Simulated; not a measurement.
**TiRu: single-point calculation**

The run: single-point calculation of TiRu (Pm-3m, 2 atoms in the cell). Method and program: DFT LDA, scalar-relativistic, plane waves, PAW, no spin polarisation.

The structure derives from an entry of the Crystallography Open Database.

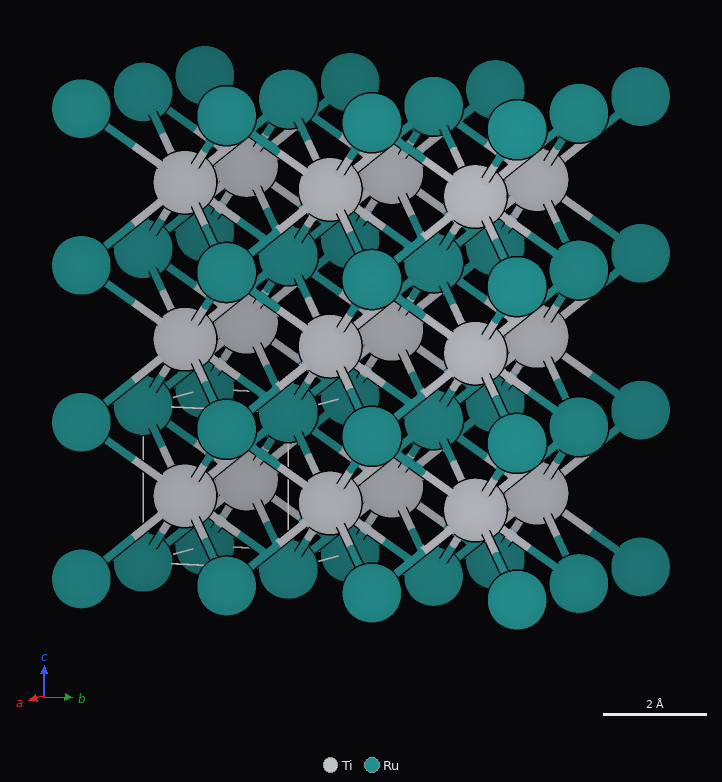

Figure 1. The input geometry (ball-and-stick view of the cell of the calculation, repeated 2 × 3 × 3, seen slightly off an axis).

The input
```yaml
crystal:
  lattice:
    - [3.067, 0.0, 0.0]
    - [0.0, 3.067, 0.0]
    - [0.0, 0.0, 3.067]
  atoms:
    - { symbol: Ti, position: [0.5, 0.5, 0.5] }
    - { symbol: Ru, position: [0.0, 0.0, 0.0] }
basis:
  ecutwfc: 420
  fft_grid_basis: typed
kpoints:
  mp_grid: { grid: [12, 12, 12] }
hamiltonian:
  xc: lda
scf:
  occupations: { method: gaussian, width: 0.05 }
  n_extra_bands: 6
output:
  forces: true
  stress: false
  eigenvalues: true
  bader: false
  write_density: false
  volumetric_format: npy
  band_densities:
    - { e_range: [-0.25, 0.25] }
    - { e_range: [-1.2, 0.0] }
    - { e_range: [0.0, 1.2] }
    - { e_range: [-7.24, -4.81] }
    - { e_range: [-4.81, -2.41] }
  dos:
    e_range: [-30, 8]
    de: 0.02
    method: { smearing: { sigma: 0.03, scheme: gaussian } }
    projected: { site_lists: { Ru: [Ru], Ti: [Ti] } }
checkpoint:
  read: start.run
  write: ck
  compress: false
  write_wavefunctions: false
  write_every: 100000
```

Machine: 1 thread of Intel Xeon (Granite Rapids), 16 GiB of memory available, shared host.

Launch command:
```bash
dft run input.yaml --threads 1 --pin off --max-ram 2560MiB --backend cpu --events-out ev --progress --plain --runs-dir out
```

Output
```
scf.n_extra_bands = 6 over 14 filled bands (N_el = 28.0): the run solves 20 bands
Engine: dft, x86_64-unknown-linux-gnu
Pseudopotentials: kind: paw
Pseudopotential: Ti, paw, valence charge 12, recommended cutoff 420 eV (normal), Ti.paw
Pseudopotential: Ru, paw, valence charge 16, recommended cutoff 420 eV (normal), Ru.paw
Functional definition: SPW92
  exchange = slater_x
  correlation = pw_c
Crystal: 2 atoms, lattice volume = 28.850 Å³
Basis set: ecut = 420 eV, 587 PW (Γ)
Bands: 20, of which v1, the nominal top of the filled ones, is band 14 counted from 1 (13 counted from 0)
Symmetry: 48 space group operations
Space group: Pm-3m (ITA 221), of the structure as read, at distance tolerance 3.1e-5 Å
k-points: 84 of 1728
Non-local potential: Ti, projectors of the file, l = 0: 3, l = 1: 2, l = 2: 3, l = 3: 1
Non-local potential: Ru, projectors of the file, l = 0: 3, l = 1: 2, l = 2: 2, l = 3: 1
PAW form: soft (Blöchl's): semilocal exchange-correlation on the pseudo side does not see the compensation charge
PAW frozen core: Ti, regenerated for the run's functional, and the local potential with it (the file was generated under x = pbe(κ = 0.804, μ = 0.2195149727645171), c = pbe(β = 0.06672455060314922))
PAW frozen core: Ru, regenerated for the run's functional, and the local potential with it (the file was generated under x = pbe(κ = 0.804, μ = 0.2195149727645171), c = pbe(β = 0.06672455060314922))
PAW one-centre angular grid: Ti, 590 points (default); XC on 64 Gauss nodes
PAW one-centre angular grid: Ru, 590 points (default); XC on 64 Gauss nodes
Initial density: read from a saved state, or passed on in memory by an earlier SCF of this step, an earlier step, the calling program or the single point that the run made first
Stability of the state it starts from, as read at its close in the unpolarized treatment: not read negative (Ritz values of 1 − χ₀K, real part plus size of imaginary part, from 0.97 to 2.1, by its mixing steps under the symmetry group of the SCF that read it)
Initial wavefunctions: pseudopotential atomic-orbital guess
Functional: x = slater, c = lda
iter 1 solved again at ethr=4.79e-9 eV; its pass at ethr=3.10e-3 eV (dr2=1.34e-6 eV) is discarded
SCF iter   1: F=—  HF=-8210.090303 eV  |F-HF|=—  |Δ(HF+E_count)|=         —  Δρ=3.62e-6  dr2=3.34e-9  ethr=4.79e-9  ⟨swp⟩=3.0  Hψ=11640  notcnv=0
preconditioner: auto → none  [metal: Δε(μ)=0.038 eV  Ē_g=5.489 eV  σ=0.050 eV  W_gap=0.37  n_scr=6 (ndim 8)  ℏωp=23.9 eV  f_vac=0.000  D(μ)=0.86/eV (n_scr^D=6)]
SCF iter   2: F=-8210.090303 eV  HF=-8210.090303 eV  |F-HF|=1.31e-10  |Δ(HF+E_count)|=  1.76e-10  Δρ=1.15e-6  dr2=2.18e-10  ethr=1.19e-11  ⟨swp⟩=4.2  Hψ=5770  notcnv=0
SCF 1 converged in 2 iterations: F = -8210.090303 eV  dr2 = 2.18e-10
  greatest PAW one-centre occupation: 1.000 electrons in one spin orbital (limit 2), on the Ru atom at site 1 (counted from 0), in its partial waves of l = 0
SCF converged after 2 iterations
Free energy (F): -8210.090303 eV
Harris-Foulkes:  -8210.090303 eV  (|F-HF|=1.31e-10)
Internal energy: -8210.089233 eV  (E = F + TS)
E sigma→0 (E₀):  -8210.089768 eV
Entropy (-TS):   -0.001071 eV (-0.535 meV/atom)
Fermi energy:    19.002010 eV
--- Per-component energies (eV) ---
  E_band       = -215.308600
  E_kinetic    = 788.660721
  E_local      = -2083.276980  (includes V_loc(G=0)·N_el)
  E_nonlocal   = 358.856157
  E_hartree    = 739.203232
  E_xc         = -287.403714
  E_vxc        = -362.117749  (∫ρ·V_xc dr)
  E_paw        = -4339.887751  (= ΣΔE_a)
  E_vpaw       = -395.836971  (= ΣTr[D̂ρ^β])
  E_aug_tail   = -0.000109  (compensation charges beyond the density's cutoff)
  E_ewald      = -3387.138424
  E_core_change = 0.897635  (= ΣΔE_core)
  E_smearing   = -0.001071  (= −TS)
  E_closure    = 0.000000  (closes the sum)
  Σ components = -8210.090303   (vs F -8210.090303, Δ=0.00e0)
--- Forces (eV/Å), atoms counted from 1 ---
  atom   1  Ti     0.00000000    -0.00000000    -0.00000000
  atom   2  Ru     0.00000000     0.00000000     0.00000000
  max |Σ_I F_I| component: 2.42e-29 eV/Å
--- Band table (eV; the first three rows and the last of 84) ---
  k-point 0: bands = ["-53.5588", "-37.5792", "-23.5617", "-23.5617", "-23.5617", "-14.0169", "-14.0169", "-14.0169", "11.7814", "14.0184", "14.0184", "17.4813", "17.4813", "17.4813", "20.4576", "20.4576", "22.2137", "22.2137", "22.2137", "28.3237"]
  k-point 1: bands = ["-53.5580", "-37.5781", "-23.5709", "-23.5603", "-23.5603", "-14.0345", "-14.0171", "-14.0171", "11.9262", "14.0870", "14.1253", "17.4592", "17.4592", "17.5289", "20.3268", "20.5048", "21.9572", "21.9572", "22.1381", "27.8013"]
  k-point 2: bands = ["-53.5558", "-37.5750", "-23.5959", "-23.5565", "-23.5565", "-14.0823", "-14.0177", "-14.0177", "12.3435", "14.2884", "14.4260", "17.4029", "17.4029", "17.6667", "19.9585", "20.6336", "21.3615", "21.3615", "21.9242", "26.5590"]
  k-point 83: bands = ["-53.5250", "-37.5124", "-23.6776", "-23.6776", "-23.6776", "-14.2276", "-14.2276", "-14.2276", "15.5544", "15.5544", "15.5544", "17.5301", "17.5301", "17.5301", "19.5214", "19.5214", "21.8401", "21.8401", "28.5184", "29.0407"]
--- Band densities, each state counted as filled ---
  window                                       electrons  max residual (eV)  cut levels
  e_range: [-0.25, 0.25]                        0.284722             8.0e-5           0
  e_range: [-1.2, 0]                            1.166667             1.8e-6           0
  e_range: [0, 1.2]                             3.261574             1.9e-4           0
  e_range: [-7.24, -4.81]                       0.633102             1.1e-6           0
  e_range: [-4.81, -2.41]                       6.740741             1.6e-6           0
```

Key numbers

- outcome: converged
- space group (tolerance 0.01 Å): Pm-3m (221)
- electrons treated: 28
- free energy: −8210.0903 eV
- Fermi energy: 19.002 eV
- gap on the k-point mesh: none (metallic)
- largest force (length of the vector): under 0.001 eV/Å
- wall time: 1.3 s
- peak memory: 0.4 GiB
